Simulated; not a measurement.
# Single-point calculation of Ge$_{2}$H$_{4}$O$_{6}$

Ge$_{2}$H$_{4}$O$_{6}$, computed with RKS PBE0-D4/def2-TZVP.

The geometry comes from this level: r2SCAN-D4/def2-SVP.

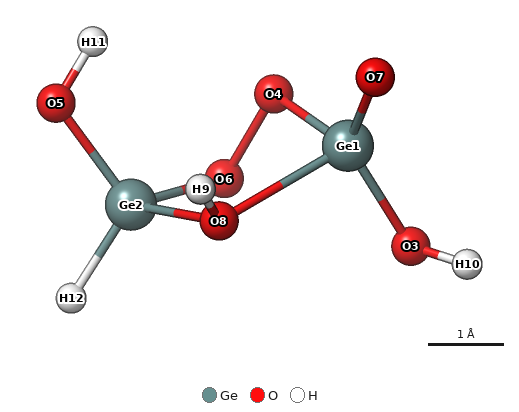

Figure 1. The structure as given in the input (ball-and-stick view, seen at a tilt; atoms are numbered from 1 in the order of the input). Sticks mark near contacts.

**Input file**
```yaml
crystal:
  periodic: [false, false, false]
  atoms:
    - {symbol: Ge, position_ang: [-0.832241, -1.201796, 0.497725]}
    - {symbol: Ge, position_ang: [0.853822, 1.171785, -0.689327]}
    - {symbol: O, position_ang: [-1.875982, -1.486532, -0.890612]}
    - {symbol: O, position_ang: [0.867402, -1.275510, -0.204809]}
    - {symbol: O, position_ang: [2.158207, 1.452109, 0.439009]}
    - {symbol: O, position_ang: [0.866542, -0.449044, -1.436633]}
    - {symbol: O, position_ang: [-1.079357, -1.448976, 2.101952]}
    - {symbol: O, position_ang: [-0.668916, 0.871427, 0.319848]}
    - {symbol: H, position_ang: [-0.630899, 1.177929, 1.244040]}
    - {symbol: H, position_ang: [-2.753756, -1.756463, -0.582109]}
    - {symbol: H, position_ang: [2.434952, 0.615423, 0.848404]}
    - {symbol: H, position_ang: [0.660235, 2.329649, -1.647486]}
basis:
  gaussian: {orbitals: def2-TZVP, initial_orbitals: start.molden}
hamiltonian: {xc: pbe0, dispersion: d4}
scf: {omitted_lower_state_checks: [starts]}
output: {orbitals: {seedname: orbitals}}
```

Hardware: 4 threads of Arm Neoverse V1, 23 GiB of memory available, shared host.

Launch command:
```bash
dft run in.yaml --threads 4 --pin off --events-out ev --progress --plain --max-ram 4787MiB
```

**Output**
```
Functional definition: PBE0
  name "PBE0"
  cite "Adamo & Barone, J. Chem. Phys. 110, 6158 (1999) doi:10.1063/1.478522"
  cite "Perdew, Burke & Ernzerhof, Phys. Rev. Lett. 77, 3865 (1996) doi:10.1103/PhysRevLett.77.3865"
  parent pbe
  parameter a = 0.25
  parameter kappa = 0.804
  parameter beta = 0.06672455060314922
  exchange = (1 - a)*pbe_x(kappa = kappa, mu = beta*pi^2/3) + a*exact_x
  correlation = pbe_c(beta = beta)
these checks for a lower state are left out or cut short: starts
1884 factors; their error is unknown
mean field evaluation 1: about -125215.0803 eV, gradient 3.3e2 eV
mean field evaluation 2: about -125272.8632 eV, gradient 8.0e1 eV
mean field evaluation 4: about -125343.6982 eV, gradient 4.5e1 eV
mean field evaluation 8: about -125361.6737 eV, gradient 9.7e-1 eV
mean field -125362.23786954 eV, -4606.9772681290 hartree, gradient 2.0e-5 eV, S^2 0.000000; 0 other end points of the search recorded, 0 dependent functions left out
reference -125362.23790013 eV, -4606.9772692529 hartree; 58, 58 occupied and 248, 248 virtual orbitals, 1884 factors
Total energy: -125362.55304804 eV, -4606.9888507249 hartree
Checks for a lower state left out: starts
```

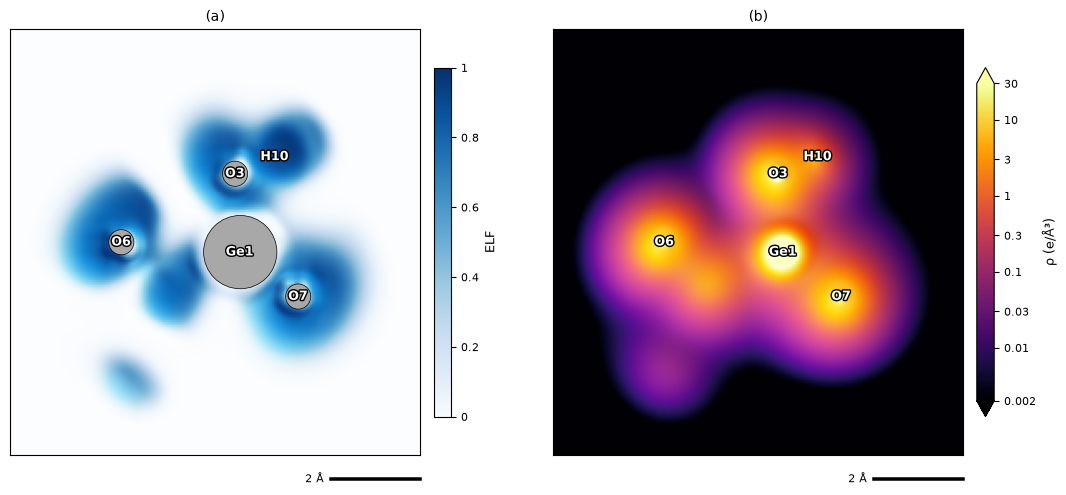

Figure 2. (a) electron localisation function; (b) electron density on the plane of atoms Ge1, O3 and H10. Grey discs, where drawn, cover atomic cores. The section cuts through Ge, O and H sites. Ge–O (1.64 Å): ρ at the midpoint is about 1.3 e/Å³; the ELF peaks at about 0.75 in the valence shell of O, 0.6 Å from its nucleus, and is about 0.25 at the midpoint. Ge–O (1.76 Å): ρ at the midpoint is about 1 e/Å³; the ELF peaks at about 0.85 in the valence shell of O, 0.6 Å from its nucleus, and is about 0.35 at the midpoint.

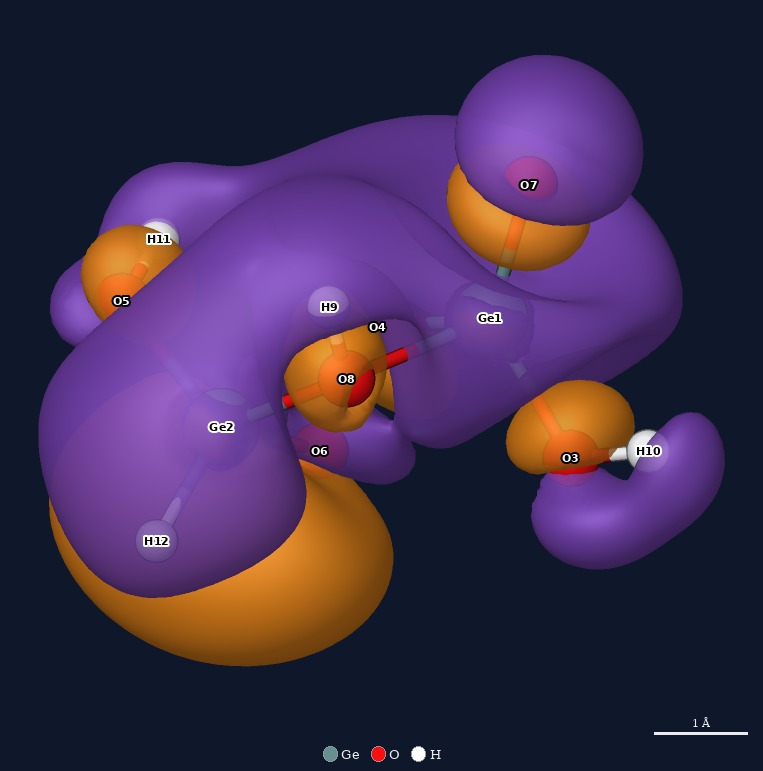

Figure 3. One frontier orbital at ±0.04 Å⁻³ᐟ² (orange and purple are the two phases), seen at a tilt. The LUMO, at −1.45 eV. It lies mainly on O4 (25 %), O6 (20 %), Ge2 (20 %) and Ge1 (15 %).

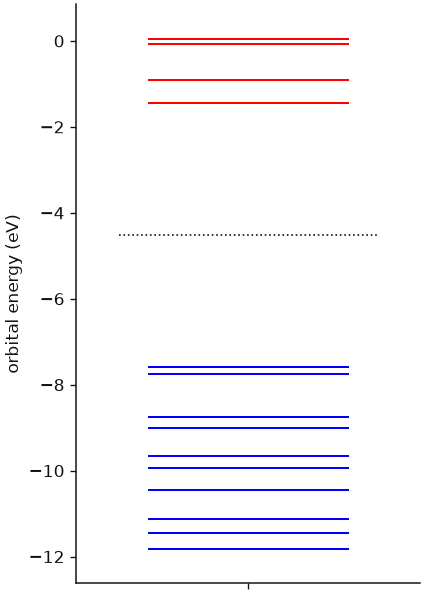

Figure 4. Orbital energies near the frontier; the dotted line parts filled from empty levels, and levels within 0.02 eV of each other stand side by side. Highest filled −7.60 eV, lowest empty −1.45 eV, 6.15 eV apart.

**Results in brief**

```csv
quantity,value
outcome,converged
total energy,−125362.5530 eV
mean-field energy,−125362.2379 eV
dispersion energy,−0.3151 eV
SCF solution under orbital rotations,stable
HOMO,−7.60 eV
LUMO,−1.45 eV
wall time,13 s (CPU time 50 s)
peak memory,1.5 GiB
```
